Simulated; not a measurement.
**TiNi (Pm-3m): from the cell to its phonons**

Wanted: phonon frequencies of TiNi (Pm-3m) and what follows from them.

Method: DFT PBEsol, scalar-relativistic, plane waves, PAW.

### 1. The starting structure

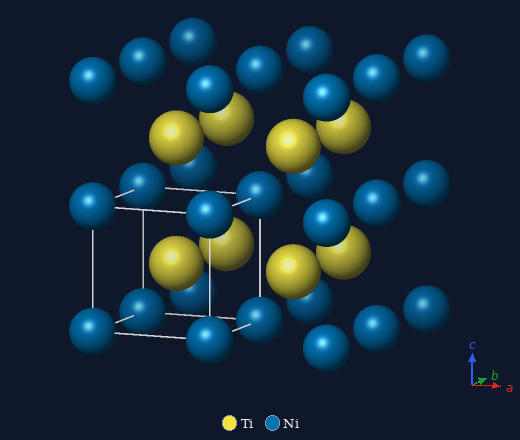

The starting structure, seen slightly off an axis (titanium yellow, nickel blue). 2×2×2 cells are drawn. Some periodic images of atoms are drawn too.

### 2. Relaxation

Harmonic phonons are second derivatives at a point where the forces vanish, and they are wanted at zero stress, so atoms and cell are relaxed first.

input.yaml reads:

```yaml
crystal:
  lattice:
    - [2.98806613, 0.0, 0.0]
    - [0.0, 2.98806613, 0.0]
    - [0.0, 0.0, 2.98806613]
  atoms:
    - { symbol: Ti, position: [0.5, 0.5, 0.5] }
    - { symbol: Ni, position: [0.0, 0.0, 0.0] }
kpoints:
  mp_grid: { grid: [12, 12, 12] }
hamiltonian:
  xc: pbesol
scf:
  occupations: { method: gaussian, width: 0.1 }
output:
  forces: true
  stress: true
  eigenvalues: true
relax:
  adjacent_minimum: "off"
  f_tol: 0.005
  max_steps: 80
  cell: { stress_tol: 0.05 }
```

The run is started by

```sh
> dft run input.yaml --threads 4 --pin off --max-ram 7168MiB --backend cpu --events-out ev --progress --plain --runs-dir out
```

Numbers of over 12 decimals in the logs are rounded to 6 here.

The log of the run:

```text
Engine: dft, aarch64-unknown-linux-gnu
Pseudopotentials: kind: paw
Pseudopotential: Ti, paw, valence charge 12, recommended cutoff 420 eV (normal), Ti.paw
Pseudopotential: Ni, paw, valence charge 18, recommended cutoff 420 eV (normal), Ni.paw
Functional definition: PBEsol
  exchange = pbesol_x
  correlation = pbesol_c
Crystal: 2 atoms, lattice volume = 26.679 Å³
Basis set: ecut = 420 eV, 485 PW (Γ), exchange–correlation on 40×40×40 points (8 copies of the dense FFT grid, shifted against one another)
Bands: 19, of which v1, the nominal top of the filled ones, is band 15 counted from 1 (14 counted from 0)
Symmetry: 48 space group operations
Space group: Pm-3m (ITA 221), of the structure as read, at distance tolerance 3.0e-5 Å
k-points: 84 of 1728
Non-local potential: Ti, projectors of the file, l = 0: 3, l = 1: 2, l = 2: 3, l = 3: 1
Non-local potential: Ni, projectors of the file, l = 0: 3, l = 1: 2, l = 2: 3, l = 3: 1
PAW form: soft (Blöchl's): semilocal exchange-correlation on the pseudo side does not see the compensation charge
PAW frozen core: Ti, regenerated for the run's functional, and the local potential with it (the file was generated under x = pbe(κ = 0.804, μ = 0.219515), c = pbe(β = 0.066725))
PAW frozen core: Ni, regenerated for the run's functional, and the local potential with it (the file was generated under x = pbe(κ = 0.804, μ = 0.219515), c = pbe(β = 0.066725))
PAW one-centre angular grid: Ti, 590 points (default); XC on 64 Gauss nodes
PAW one-centre angular grid: Ni, 590 points (default); XC on 64 Gauss nodes
Initial density: superposition of atomic densities (neutral atoms: chi_scale 0, normalization atom), corrected by the library's trained network
Initial wavefunctions: pseudopotential atomic-orbital guess
Functional: x = pbesol(κ = 0.804, μ = 0.123457), c = pbesol(β = 0.046)
SCF iter   1: F=—  HF=-8279.618130 eV  |F-HF|=—  |Δ(HF+E_count)|=         —  Δρ=2.90e-2  dr2=1.50e-1  ethr=1.77e-3  ⟨swp⟩=3.8  Hψ=5987  notcnv=0
preconditioner: auto → none  [metal: Δε(μ)=0.017 eV  Ē_g=4.061 eV  σ=0.100 eV  W_gap=0.09  n_scr=6 (ndim 8)  ℏωp=26.9 eV  f_vac=0.000  D(μ)=3.36/eV (n_scr^D=56)  sad-step TF]
SCF iter   2: F=—  HF=-8279.604931 eV  |F-HF|=—  |Δ(HF+E_count)|=   1.32e-2  Δρ=8.94e-3  dr2=1.67e-2  ethr=4.98e-4  ⟨swp⟩=2.0  Hψ=2564  notcnv=0
SCF iter   3: F=—  HF=-8279.603414 eV  |F-HF|=—  |Δ(HF+E_count)|=   1.52e-3  Δρ=1.78e-3  dr2=6.51e-4  ethr=5.57e-5  ⟨swp⟩=1.0  Hψ=1596  notcnv=0
SCF iter   4: F=—  HF=-8279.603367 eV  |F-HF|=—  |Δ(HF+E_count)|=   4.74e-5  Δρ=1.81e-4  dr2=2.51e-6  ethr=2.17e-6  ⟨swp⟩=1.6  Hψ=1732  notcnv=0
SCF iter   5: F=—  HF=-8279.603397 eV  |F-HF|=—  |Δ(HF+E_count)|=   3.05e-5  Δρ=2.93e-5  dr2=1.06e-7  ethr=8.36e-9  ⟨swp⟩=2.1  Hψ=2818  notcnv=0
SCF iter   6: F=-8279.603397 eV  HF=-8279.603397 eV  |F-HF|=2.06e-8  |Δ(HF+E_count)|=   1.04e-8  Δρ=1.13e-5  dr2=2.14e-8  ethr=3.33e-10  ⟨swp⟩=5.1  Hψ=6938  notcnv=0
SCF 1 converged in 6 iterations: F = -8279.603397 eV  dr2 = 2.14e-8
  greatest PAW one-centre occupation: 1.001 electrons in one spin orbital (limit 2), on the Ni atom at site 1 (counted from 0), in its partial waves of l = 1
relax step   1: F+E_penalty+E_count = -8279.60339732 eV  Δ(F+E_penalty+E_count) = +0.000e0 eV  max|allowed force component| = 3.566e-29 eV/Å  Δτ_max = 0.0000 Å  P = -3.100 GPa  Ω = 26.679 Å³  (6 SCF iters, dr2 threshold 1.00e-7 eV, accepted)
Crystal: 2 atoms, lattice volume = 26.200 Å³
Initial density: handed on by an earlier stage of this run
Initial wavefunctions: those handed on with the density
iter 1 solved again at ethr=2.13e-5 eV; its pass at ethr=3.10e-3 eV (dr2=6.38e-3 eV) is discarded
SCF iter   1: F=—  HF=-8279.608715 eV  |F-HF|=—  |Δ(HF+E_count)|=         —  Δρ=5.46e-3  dr2=5.90e-3  ethr=2.13e-5  ⟨swp⟩=1.0  Hψ=8103  notcnv=0
preconditioner: auto → none  [metal: Δε(μ)=0.010 eV  Ē_g=4.159 eV  σ=0.100 eV  W_gap=0.06  n_scr=6 (ndim 8)  ℏωp=27.1 eV  f_vac=0.000  D(μ)=3.39/eV (n_scr^D=56)]
SCF iter   2: F=—  HF=-8279.608291 eV  |F-HF|=—  |Δ(HF+E_count)|=   4.24e-4  Δρ=1.04e-3  dr2=3.45e-4  ethr=1.97e-5  ⟨swp⟩=1.1  Hψ=1622  notcnv=0
SCF iter   3: F=—  HF=-8279.608254 eV  |F-HF|=—  |Δ(HF+E_count)|=   3.66e-5  Δρ=5.71e-4  dr2=7.61e-5  ethr=1.15e-6  ⟨swp⟩=1.8  Hψ=1809  notcnv=0
SCF iter   4: F=—  HF=-8279.608265 eV  |F-HF|=—  |Δ(HF+E_count)|=   1.05e-5  Δρ=5.09e-5  dr2=2.24e-7  ethr=2.54e-7  ⟨swp⟩=1.1  Hψ=1609  notcnv=0
iter 5 did not close the SCF: its close was put off for the readings that it lacked (scf_convergence_deferred on its scf_iter line)
SCF iter   5: F=-8279.608265 eV  HF=-8279.608265 eV  |F-HF|=1.97e-8  |Δ(HF+E_count)|=   9.88e-8  Δρ=9.18e-6  dr2=1.60e-8  ethr=7.47e-10  ⟨swp⟩=2.1  Hψ=2434  notcnv=0
SCF iter   6: F=-8279.608265 eV  HF=-8279.608265 eV  |F-HF|=9.33e-10  |Δ(HF+E_count)|=   1.66e-9  Δρ=1.97e-6  dr2=7.26e-10  ethr=5.32e-11  ⟨swp⟩=2.0  Hψ=4852  notcnv=0
SCF 2 converged in 6 iterations: F = -8279.608265 eV  dr2 = 7.26e-10
relax step   2: F+E_penalty+E_count = -8279.60826474 eV  Δ(F+E_penalty+E_count) = -4.867e-3 eV  max|allowed force component| = 1.065e-29 eV/Å  Δτ_max = 0.0000 Å  P = -0.048 GPa  Ω = 26.200 Å³  energy of the carried Pulay correction = +9.275e-5 eV  (6 SCF iters, dr2 threshold 2.00e-7 eV, accepted)
Initial wavefunctions: pseudopotential atomic-orbital guess (no wavefunctions were taken with the density)
iter 1 solved again at ethr=1.30e-9 eV; its pass at ethr=3.10e-3 eV (dr2=3.90e-7 eV) is discarded
SCF iter   1: F=—  HF=-8279.608163 eV  |F-HF|=—  |Δ(HF+E_count)|=         —  Δρ=1.95e-5  dr2=1.69e-8  ethr=1.30e-9  ⟨swp⟩=4.0  Hψ=11786  notcnv=0
preconditioner: auto → none  [metal: Δε(μ)=0.011 eV  Ē_g=4.169 eV  σ=0.100 eV  W_gap=0.06  n_scr=6 (ndim 8)  ℏωp=27.1 eV  f_vac=0.000  D(μ)=3.42/eV (n_scr^D=56)]
SCF iter   2: F=—  HF=-8279.608175 eV  |F-HF|=—  |Δ(HF+E_count)|=   1.21e-5  Δρ=8.89e-6  dr2=2.94e-9  ethr=5.62e-11  ⟨swp⟩=2.6  Hψ=2917  notcnv=0
SCF iter   3: F=—  HF=-8279.608175 eV  |F-HF|=—  |Δ(HF+E_count)|=   3.37e-9  Δρ=3.46e-6  dr2=7.63e-10  ethr=9.81e-12  ⟨swp⟩=2.0  Hψ=2134  notcnv=0
SCF iter   4: F=—  HF=-8279.608175 eV  |F-HF|=—  |Δ(HF+E_count)|=  2.93e-10  Δρ=3.27e-7  dr2=6.28e-12  ethr=2.54e-12  ⟨swp⟩=2.0  Hψ=2132  notcnv=0
iter 5 did not close the SCF: its close was put off for the readings that it lacked (scf_convergence_deferred on its scf_iter line)
SCF iter   5: F=-8279.608175 eV  HF=-8279.608175 eV  |F-HF|=5.46e-12  |Δ(HF+E_count)|=  5.46e-12  Δρ=5.72e-8  dr2=5.55e-13  ethr=1.00e-12  ⟨swp⟩=1.0  Hψ=1596  notcnv=0
iter 6 did not close the SCF: its close was put off for the readings that it lacked (scf_convergence_deferred on its scf_iter line)
SCF iter   6: F=-8279.608175 eV  HF=-8279.608175 eV  |F-HF|=3.64e-12  |Δ(HF+E_count)|=  1.82e-12  Δρ=8.99e-9  dr2=1.23e-14  ethr=1.00e-12  ⟨swp⟩=1.0  Hψ=1596  notcnv=0
iter 7 did not close the SCF: its close was put off for the readings that it lacked (scf_convergence_deferred on its scf_iter line)
SCF iter   7: F=-8279.608175 eV  HF=-8279.608175 eV  |F-HF|=1.82e-12  |Δ(HF+E_count)|=  1.82e-12  Δρ=6.99e-10  dr2=4.80e-17  ethr=1.00e-12  ⟨swp⟩=1.0  Hψ=1596  notcnv=0
iter 8 did not close the SCF: its close was put off for the readings that it lacked (scf_convergence_deferred on its scf_iter line)
SCF iter   8: F=-8279.608175 eV  HF=-8279.608175 eV  |F-HF|=1.82e-12  |Δ(HF+E_count)|=  3.64e-12  Δρ=2.83e-10  dr2=1.35e-17  ethr=1.00e-12  ⟨swp⟩=1.0  Hψ=1596  notcnv=0
SCF iter   9: F=-8279.608175 eV  HF=-8279.608175 eV  |F-HF|=1.82e-12  |Δ(HF+E_count)|=  1.82e-12  Δρ=2.36e-11  dr2=1.00e-19  ethr=1.00e-12  ⟨swp⟩=2.3  Hψ=4013  notcnv=0
SCF 3 converged in 9 iterations: F = -8279.608175 eV  dr2 = 1.00e-19
relax step   3: F+E_penalty+E_count = -8279.60817527 eV  Δ(F+E_penalty+E_count) = +8.947e-5 eV  max|allowed force component| = 2.317e-30 eV/Å  Δτ_max = 0.0000 Å  P = -0.046 GPa  Ω = 26.200 Å³  stress off target by 4.59e-2 GPa  SCF on the basis re-selected at this cell (its energy is not comparable with the rows above)  (9 SCF iters)
basis re-selected at this cell: Δ(F+E_penalty+E_count) = +8.947e-5 eV, ΔP = +0.002 GPa vs the last step (what re-selecting the basis moved, of the pressure what is left beyond the Pulay correction that the steps carried, after the strain that the cell walked since its last selection, with what the two solves' SCF thresholds leave and, on support functions, any second-order correction that the steps lacked; it is no m [...]
SCF converged after 9 iterations
Free energy (F): -8279.608175 eV
Harris-Foulkes:  -8279.608175 eV  (|F-HF|=1.82e-12)
Internal energy: -8279.591096 eV  (E = F + TS)
E sigma→0 (E₀):  -8279.599636 eV
Entropy (-TS):   -0.017079 eV (-8.540 meV/atom)
Fermi energy:    16.712311 eV
--- Per-component energies (eV) ---
  E_band       = -437.918452
  E_kinetic    = 557.305156
  E_local      = -4531.972671  (includes V_loc(G=0)·N_el)
  E_nonlocal   = 642.840571
  E_hartree    = 1908.969370
  E_xc         = -182.553506
  E_vxc        = -232.659128  (∫ρ·V_xc dr)
  E_paw        = -2615.838086  (= ΣΔE_a)
  E_vpaw       = -691.371676  (= ΣTr[D̂ρ^β])
  E_aug_tail   = 0.000556  (compensation charges beyond the density's cutoff)
  E_ewald      = -4058.679159
  E_core_change = 0.336673  (= ΣΔE_core)
  E_smearing   = -0.017079  (= −TS)
  E_closure    = -0.000000  (closes the sum)
  Σ components = -8279.608175   (vs F -8279.608175, Δ=0.00e0)
--- Forces (eV/Å), atoms counted from 1 ---
  atom   1  Ti    -0.00000000     0.00000000     0.00000000
  atom   2  Ni     0.00000000     0.00000000     0.00000000
  max |Σ_I F_I| component: 4.83e-30 eV/Å
--- Stress (GPa, compression-positive) ---
       -0.045863       0.000000       0.000000
        0.000000      -0.045863       0.000000
        0.000000       0.000000      -0.045863
  P = ⅓ Tr σ = -0.0459 GPa (-0.459 kbar)
--- Band table (eV; the first three rows and the last of 84) ---
  k-point 0: bands = [... 11 lower, 14.6531, 14.6531, 14.6531, 17.1658, 17.1658, 19.3941, 19.3941, 19.3941]
  k-point 1: bands = [... 11 lower, 14.6433, 14.6433, 14.6727, 17.1061, 17.1892, 19.2037, 19.2037, 19.3704]
  k-point 2: bands = [... 11 lower, 14.6182, 14.6182, 14.7273, 16.9326, 17.2279, 18.7465, 18.7465, 19.3045]
  k-point 83: bands = [... 11 lower, 14.4628, 14.4628, 14.4628, 15.4093, 15.4093, 19.9463, 19.9463, 22.9325]
--- Relaxed structure (2 steps of the walk, 2 accepted, 1 SCFs on fresh bases) ---
  F+E_penalty+E_count = -8279.60817527 eV   max|allowed force component| = 2.317e-30 eV/Å   (the final SCF, on the basis selected at the relaxed cell)
  cell:  # Å, volume = 26.2002 Å³
    - [2.970080, 0, 0]
    - [0, 2.970080, 0.0]
    - [0, 0.0, 2.970080]
  atoms:
    - { symbol: Ti, position: [0.5, 0.5, 0.5] }
    - { symbol: Ni, position: [0, 0, 0] }
```

Elapsed: 2.4 s, on 4 threads of Arm Neoverse V2, shared host; peak memory 0.35 GiB.

This run has no spin polarisation, although Ni can carry a moment.

Relaxation path:

```
step  energy less that of the first step (eV)  largest force component (eV/Å)  pressure (GPa)  volume (Å³)
   1                                   0.0000                          0.0000           -3.10        26.68
   2                                  -0.0049                          0.0000           -0.05        26.20
  3*                                  -0.0048                          0.0000           -0.05        26.20
```

Relaxation steps marked * repeat the geometry before them on a plane-wave basis chosen anew for their cell, so energy and pressure can jump there.

The run keeps the 48 symmetry operations that it works with, so distortions that break them were not tested.

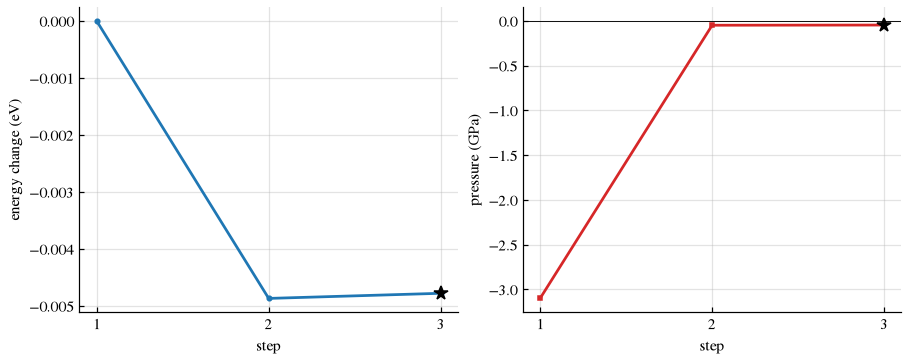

Energy and pressure along the relaxation. Stars mark steps on a basis chosen anew.

```
conventional cell, symmetrised  before  after  change
                         a (Å)   2.988  2.970  -0.6 %
                         b (Å)   2.988  2.970  -0.6 %
                         c (Å)   2.988  2.970  -0.6 %
              volume (Å³/atom)   13.34  13.10  -1.8 %
```

Final coordinates:

```xyz
2
Lattice="2.9701 0.0000 0.0000 0.0000 2.9701 0.0000 0.0000 0.0000 2.9701" Properties=species:S:1:pos:R:3 pbc="T T T"
Ti    1.4850    1.4850    1.4850
Ni    0.0000    0.0000    0.0000
```

This step gave:

| Quantity | Value |
| --- | --- |
| pressure | -0.04586 GPa |
| volume per atom | 13.10 Å³ |
| gap on the k-mesh | 0 eV |

In this step the volume went from 13.34 to 13.10 Å³/atom.

### 3. Tight relaxation

Phonons need a cell at rest on their own settings, so the relaxation is repeated with tight tolerances on forces and stress, using the mesh and the filling of the phonon run that follows.

input.yaml, the sections that differ from step 2:

```yaml
crystal:
  lattice:
    - [2.9700801592, 0.0, 0.0]
    - [0.0, 2.9700801592, 0.0]
    - [0.0, 0.0, 2.9700801592]
  atoms:
    - { symbol: Ti, position: [0.5, 0.5, 0.5] }
    - { symbol: Ni, position: [0.0, 0.0, 0.0] }
scf:
  occupations: { method: methfessel_paxton, width: 0.15 }
relax:
  adjacent_minimum: "off"
  f_tol: 0.001
  max_steps: 60
  cell: { stress_tol: 0.01 }
# kpoints, hamiltonian, output: as in step 2
```

The log of the run:

```text
[...]
Crystal: 2 atoms, lattice volume = 26.200 Å³
Basis set: ecut = 420 eV, 485 PW (Γ), exchange–correlation on 40×40×40 points (8 copies of the dense FFT grid, shifted against one another)
Bands: 19, of which v1, the nominal top of the filled ones, is band 15 counted from 1 (14 counted from 0)
Symmetry: 48 space group operations
[...]
k-points: 84 of 1728
[...]
k-point 83: bands = [... 11 lower, 14.4703, 14.4703, 14.4703, 15.4177, 15.4177, 19.9565, 19.9565, 22.9456]
--- Relaxed structure (2 steps of the walk, 2 accepted, 1 SCFs on fresh bases) ---
[...]
cell:  # Å, volume = 26.1877 Å³
    - [2.969610, 0, 0]
    - [0, 2.969610, 0.0]
    - [0, 0.0, 2.969610]
  atoms:
    - { symbol: Ti, position: [0.5, 0.5, 0.5] }
    - { symbol: Ni, position: [0, 0, 0] }
[key lines of the parts left out:]
SCF converged after 5 iterations
Free energy (F): -8279.600941 eV
Fermi energy:    16.723694 eV
P = ⅓ Tr σ = -0.0044 GPa (-0.044 kbar)
```

It took 2.4 s on 4 threads; peak memory 0.35 GiB.

Little changed from the start: no atom moved by 0.005 Å and no cell edge by 0.1 %.

Numbers from this step:

| Property | Result |
| --- | --- |
| pressure | -0.004372 GPa |
| volume per atom | 13.09 Å³ |

The forces vanish by symmetry and the pressure is -0.004 GPa, within the tolerances set. The cell now holds 13.09 Å³/atom.

### 4. Modes at Γ

The zone centre comes first: it holds the modes that light can see, as far as symmetry allows. No field response is asked, since the mesh shows no gap.

input.yaml, the sections that differ from step 3:

```yaml
crystal:
  lattice:
    - [2.9696097514, 0.0, 0.0]
    - [0.0, 2.9696097514, 0.0]
    - [0.0, 0.0, 2.9696097514]
  atoms:
    - { symbol: Ti, position: [0.5, 0.5, 0.5] }
    - { symbol: Ni, position: [0.0, 0.0, 0.0] }
output:
  eigenvalues: true
phonons:
  method: dfpt
# kpoints, hamiltonian, scf: as in step 3
# relax: removed
```

The log of the run:

```text
[...]
Crystal: 2 atoms, lattice volume = 26.188 Å³
Basis set: ecut = 420 eV, 485 PW (Γ), exchange–correlation on 40×40×40 points (8 copies of the dense FFT grid, shifted against one another)
Bands: 19, of which v1, the nominal top of the filled ones, is band 15 counted from 1 (14 counted from 0)
Symmetry: 48 space group operations
k-points: 196 of 1728 (irreducible under 8 space group operations, time reversal used)
[...]
SCF iter   1: F=—  HF=-8279.616033 eV  |F-HF|=—  |Δ(HF+E_count)|=         —  Δρ=2.95e-2  dr2=1.51e-1  ethr=1.77e-3  ⟨swp⟩=4.0  Hψ=13662  notcnv=0
[...]
SCF iter   8: F=-8279.600941 eV  HF=-8279.600941 eV  |F-HF|=1.82e-12  |Δ(HF+E_count)|=  9.09e-12  S|Δr|=    0.00e0  Δρ=9.87e-8  dr2=1.95e-12  ethr=1.00e-12  ⟨swp⟩=5.4  Hψ=16543  notcnv=0
SCF 1 converged in 8 iterations: F = -8279.600941 eV  dr2 = 1.95e-12
[...]
DFPT response loops at Γ: preconditioner auto → Kerker (q_TF=auto, 2.791 Å⁻¹) (partly filled bands, converged f_vac=0.000); β = 1.00, the filter's whole step (`scf.mixing.beta` (0.50) is not read by the response loops under this deck's `scf.mixing.preconditioner`; to damp them name `kerker` or `kerker_dos`, under which they read `scf.mixing.beta`, and type it under 1.00, their step now; both keys bind the ground state too); Broyden in place of MSR1
SCF converged after 8 iterations
[...]
Free energy (F): -8279.600941 eV
[...]
Internal energy: -8279.596574 eV  (E = F + TS)
E sigma→0 (E₀):  -8279.599850 eV
Entropy (-TS):   -0.004367 eV (-2.184 meV/atom)
Fermi energy:    16.723694 eV
Step filling:    the computed levels leave a gap of 0.0000 eV = 0.0 smearing widths at the electron count; against every level under it full and every level over it empty, smearing changes F+E_penalty+E_count by -1.884 meV and its σ→0 estimate by -0.792 meV
[...]
--- Band table (eV; the first three rows and the last of 196) ---
  k-point 0: bands = [... 11 lower, 14.6610, 14.6610, 14.6610, 17.1747, 17.1747, 19.4041, 19.4041, 19.4041]
  k-point 1: bands = [... 11 lower, 14.6512, 14.6512, 14.6806, 17.1149, 17.1981, 19.2135, 19.2135, 19.3804]
  k-point 2: bands = [... 11 lower, 14.6261, 14.6261, 14.7353, 16.9412, 17.2369, 18.7561, 18.7561, 19.3144]
  k-point 195: bands = [... 11 lower, 14.4703, 14.4703, 14.4703, 15.4177, 15.4177, 19.9565, 19.9565, 22.9456]
--- Phonons (Γ-DFPT): 2 representative perturbations + reference, on 196 of 1728 k-points (Σ response iterations 7) ---
  k mesh reduced under 8 symmetry operations, with k and −k counted as one. Each operation leaves every solved perturbation unchanged. A smaller set is not used because it would not reduce the number of displacements times k-points to solve
  ASR residual: 9.206e-5 → 0.000e0 eV/Å²; symmetrization residual: 5.168e-6 eV/Å²
  ASR residual per site (eV/Å²): 3.19e-5 9.21e-5
  Γ frequencies (cm⁻¹): 0.00 0.00 0.00 214.90 214.90 214.90
  non-analytic LO–TO correction: not included (Born effective charges unavailable; polar crystals: no LO–TO splitting at Γ)
```

The job ended after 7.3 s (4 threads; peak memory 0.61 GiB; 24 s of CPU time).

Reading the cycles: dr2 is the Hartree energy of the density residual (eV), the measure of convergence; HF is the Harris–Foulkes estimate of the energy, which meets the free energy F at convergence.

Numbers from this step:

```
sum-rule residual before enforcement                    : 9.21e-5 eV/Å²
point group                                             : m-3m
highest optical mode at the zone centre (no LO-TO term) : 214.9 cm⁻¹
lowest optical zone-centre mode                         : 214.9 cm⁻¹
```

Patterns of degenerate modes are one choice out of their space. The modes at Γ (shares of kinetic energy by element, %):

```
mode  frequency (cm⁻¹)  symmetry  Ti %  Ni %
   1               0.0  acoustic    45    55
   2               0.0  acoustic    45    55
   3               0.0  acoustic    45    55
   4             214.9       T1u    55    45
   5             214.9       T1u    55    45
   6             214.9       T1u    55    45
```

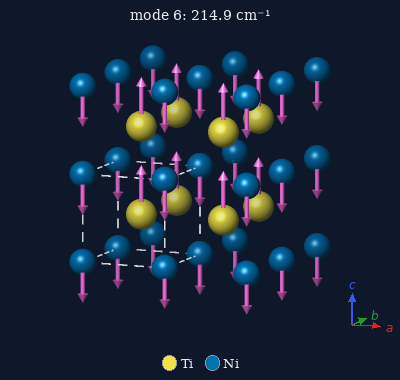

Displacement patterns of mode 6 at Γ; arrows are exaggerated. 2×2×2 cells are drawn. Some periodic images of atoms are drawn too.

Before it was imposed, the acoustic sum rule was missed by 9.2e-5 eV/Å². Small misses are needed for a sound result but don't prove that mesh and cutoff are converged. The lowest optical mode is real, 215 cm⁻¹.

[end of part 1 of 2]

[Logs are printed without paths, hosts, clocks, repeated set-up lines and the standing remarks that a program may print on its own settings, such as how far it seeks lower states.]

[Hosts, paths, dates, database ids (printed as entryN), source tags and the programs' standing remarks are cut or masked in the printed files.]
